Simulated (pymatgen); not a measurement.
# X-ray powder lines of BH₃

BH₃ is monoclinic, space group P2₁/c (No. 14). What is shown is a simulation from the crystal structure: Cu Kα₁ radiation (1.5406 Å), from 10° to 50°, kinematic theory, B factors of 1.7 to 2.4 Å². Lines under 1 % of the strongest are left out.

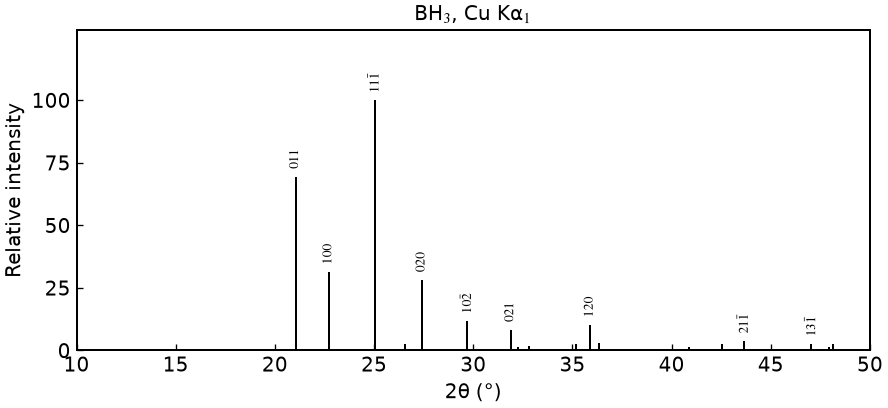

**Where would the line at 27.42° stand with Cr Kα radiation (2.291 Å)?** The spacing stays at 3.250 Å, so sin θ = 2.291 / (2 × 3.250) = 0.3525 and 2θ = 41.3°.

**What d belongs to the highest line, at 2θ = 25.03°?** d = λ / (2 sin θ) = 1.5406 / (2 × sin 12.515°) = 3.555 Å; the planes are (111̄).

**How many lines reach a fifth of the strongest?** Four: at 21.0°, 22.7°, 25.0° and 27.4°.

Measured cost: 2.3 s on 1 thread of Arm Neoverse N1, shared host (pymatgen, X-ray powder pattern, BH3).
